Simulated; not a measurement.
**Ca2CoSi2O7: exchange against the Hubbard U, a fit and a prediction**

How does one exchange coupling of Ca2CoSi2O7 follow the Hubbard U? One row of the series is withheld as a test of the fit.

Main program and level: unnamed code; PBEsol with U = 3.5 eV on Co d; plane-wave spin-polarised DFT, collinear, default PAW files, exchange couplings from one run's states.

In doubt: couplings from runs with rigid moments are approximate, which bears on exchange couplings and what follows from them; warnings of the run leave room for a lower electronic state (in some of the runs), so energies may not be the lowest and differences between runs may mislead.

## 1. The starting structure

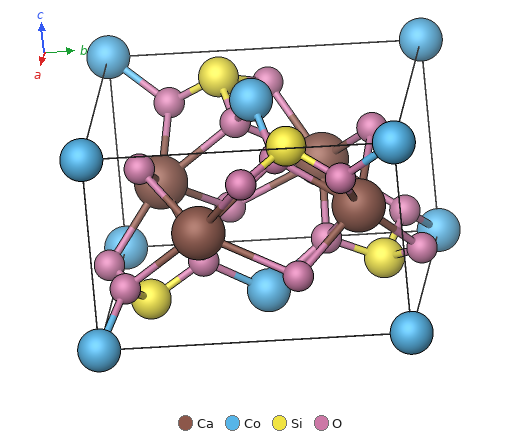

The starting structure, seen slightly off an axis (calcium brown, cobalt blue, silicon yellow, oxygen pink). Bonds to atoms that aren't drawn are left out. Some periodic images of atoms are drawn too.

## 2. The reference run

File input.yaml:

```yaml
crystal:
  lattice:
    - [7.8444, 0.0, 0.0]
    - [0.0, 7.8444, 0.0]
    - [0.0, 0.0, 5.0265]
  atoms:
    - { symbol: Ca, position: [0.331, 0.169, 0.506] }
    - { symbol: Ca, position: [0.169, 0.669, 0.494] }
    - { symbol: Ca, position: [0.669, 0.831, 0.506] }
    - { symbol: Ca, position: [0.831, 0.331, 0.494] }
    - { symbol: Co, position: [0.0, 0.0, 0.0], spin: 2.4 }
    - { symbol: Co, position: [0.5, 0.5, 0.0], spin: -2.4 }
    - { symbol: Si, position: [0.1391, 0.3609, 0.9383] }
    - { symbol: Si, position: [0.3609, 0.8609, 0.0617] }
    - { symbol: Si, position: [0.8609, 0.6391, 0.9383] }
    - { symbol: Si, position: [0.6391, 0.1391, 0.0617] }
    - { symbol: O, position: [0.0, 0.5, 0.823] }
    - { symbol: O, position: [0.5, 0.0, 0.177] }
    - { symbol: O, position: [0.1399, 0.3601, 0.2554] }
    - { symbol: O, position: [0.3601, 0.8601, 0.7446] }
    - { symbol: O, position: [0.8601, 0.6399, 0.2554] }
    - { symbol: O, position: [0.6399, 0.1399, 0.7446] }
    - { symbol: O, position: [0.0795, 0.1896, 0.7864] }
    - { symbol: O, position: [0.1896, 0.9205, 0.2136] }
    - { symbol: O, position: [0.9205, 0.8104, 0.7864] }
    - { symbol: O, position: [0.8104, 0.0795, 0.2136] }
    - { symbol: O, position: [0.5795, 0.3104, 0.2136] }
    - { symbol: O, position: [0.6896, 0.5795, 0.7864] }
    - { symbol: O, position: [0.4205, 0.6896, 0.2136] }
    - { symbol: O, position: [0.3104, 0.4205, 0.7864] }
magnetization:
  spin_polarized: true
kpoints:
  mp_grid: { grid: [4, 4, 6] }
  band_path:
    path:
      - [0.0, 0.0, 0.0]
      - [0.5, 0.0, 0.0]
      - [0.5, 0.5, 0.0]
      - [0.0, 0.0, 0.0]
      - [0.0, 0.0, 0.5]
      - [0.5, 0.5, 0.5]
      - [0.0, 0.5, 0.0]
    npoints: 11
hamiltonian:
  xc: pbesol
  hubbard:
    sites: [{ species: Co, l: d, u_eff: 3.5, starting_ns: occupation_matrices }]
    projectors: ortho-atomic
scf:
  occupations: { method: fermi_dirac, width: 0.02 }
  lower_state_search: "off"
output:
  write_bands: true
  eigenstates:
    nscf_kmesh: { grid: [4, 4, 6] }
    top_band: c130
    exchange_couplings: { magnetic: [{ species: Co }], moments: rigid }
checkpoint:
  read: ground.run
```

On the command line:

```bash
$ dft run input.yaml --threads 32 --pin off --max-ram 92160MiB --backend cuda --events-out ev --progress --plain --runs-dir out --max-vram 78GiB
```

Numbers of over 12 decimals in the logs are rounded to 6 here.

Log:

```text
Warning: checkpoint.read: this deck types DFT+U occupations (hamiltonian.hubbard.sites[].starting_ns) that are not shown to be those of the saved run. The run lays them and its moments on the saved charge alone, without the saved matrices and orbitals. Where it can, it adopts starting moments for atoms that the deck gives none. It can end on another state than the saved one. A deck that types no starting_ns takes the saved state as far as its other differences allow
[...]
k-point 23 ↓: bands = ["-88.5704", "-85.4518", "-52.0267", "-51.9792", "-51.9792", "-48.9586", "-48.9305", "-48.9305", "-32.3612", "-32.3612", "-32.3561", "-32.3561", "-14.1516", "-14.1516", "-13.7022", "-13.7003", "-13.5528", "-13.5528", "-13.5419", "-13.5401", "-13.4803", "-13.4803", "-13.4232", "-13.4229", "-13.0511", "-13.0511", "-11.9730", "-11.9704", "-11.4181", "-11.4181", "-11.0758", "-11.0378", "-10.9606", [...]
Occupation matrices written to <dir>
[key lines of the parts left out:]
SCF converged after 13 iterations
```

Wall time 9.8 s (1 × NVIDIA GB200 with 32 threads of Arm Neoverse V2, shared host); peak memory 2.1 GiB; 1.9 min of CPU time.

The state is antiferromagnetic, the couplings are taken by the formula for rigid moments, and E = −Σ J_ij e_i·e_j over ordered pairs of unit vectors. The series follows the Co–Co pairs at 5.55 Å that are the strongest in this run. The other runs read the same saved state with another U_eff and converge it again.

## 3. The series

| U (eV) | J (meV) | mean-field temperature (K) | largest moment (μB) | cheapest rotation on the mesh | gap |
| --- | --- | --- | --- | --- | --- |
| 0 | -1.624 | 50.5 | 2.32 | not negative | open |
| 2.1 | ? | ? | ? | ? | ? |
| 3.5 | -0.724 | 22.3 | 2.43 | not negative | open |
| 4.9 | -0.5214 | 16.1 | 2.47 | not negative | open |

The cheapest rotation is the lowest energy of a small turn of the moments; a negative one marks a state that is not the lowest by its couplings. Wanted: J at U = 2.1 eV.

## 4. The fit

As a first guess: antiferromagnetic exchange by virtual hops, direct or through an anion, goes as t²/(U + Δ) in its simplest form, with a hopping t and an offset Δ that U does not change. Then 1/|J| is a straight line in U: 1/|J| = a + b U.

| x = U | y = 1/\|J\| | x − x̄ | y − ȳ | fit |
| --- | --- | --- | --- | --- |
| 0 | 0.6158 | -2.80 | -0.689 | 0.5862 |
| 3.5 | 1.381 | 0.700 | 0.0763 | 1.485 |
| 4.9 | 1.918 | 2.1 | 0.613 | 1.844 |

With x̄ = 2.800 and ȳ = 1.305, least squares gives b = Σ(x − x̄)(y − ȳ)/Σ(x − x̄)² = 0.2567 and a = ȳ − b x̄ = 0.5862. At x = 2.1 the line gives y = 1.125, so J = -0.889 meV.

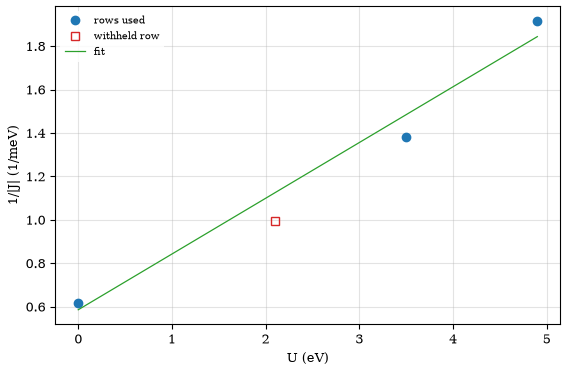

The straight-line fit, with the withheld run beside it.

## 5. Results

```
J predicted by the fit                     : -0.889 meV
J of the withheld run                      : -1.00 meV
mean-field temperature of the withheld run : 31.0 K
largest moment of the withheld run         : 2.39 μB
its cheapest rotation and gap              : not negative, open
```

In words: The fit predicts -0.889 meV, and the withheld run gave -1.00 meV: a miss of 11 %. The line holds the rows used within 7 % of J. No offset Δ is read from this fit.

To bear in mind: Couplings at rigid moments can miss size and sign. Temperatures are mean-field values for classical spins, which lie above the model's own transition. Against total energies, these couplings put the other orders at 5.8 meV («ferro ++», self-consistent 4.9) a magnetic atom above «antiferro +−» (free energies at a smearing of 0.02 eV; pairs out to 11.1 Å, the last 1 Å of which moves the sums by up to 1.0e-4 meV; q in fractions of the reciprocal vectors of the smallest cell). The cell is a database entry; whether it is the phase that this substance takes at low temperature was not checked, so the results belong to this structure alone. The program's own search for lower states was off in the run that this rests on.

[Logs and program files are shortened in this print: banners, set-up blocks, solver, clock and traceback lines can be left out without a mark of their own.]

[Logs are printed without paths, hosts, clocks, repeated set-up lines and the standing remarks that a program may print on its own settings, such as how far it seeks lower states.]

[Hosts, paths, dates, database ids (printed as entryN), source tags and the programs' standing remarks are cut or masked in the printed files.]

[Where a cell is said to come from a database of computed structures, the database is the Materials Project.]
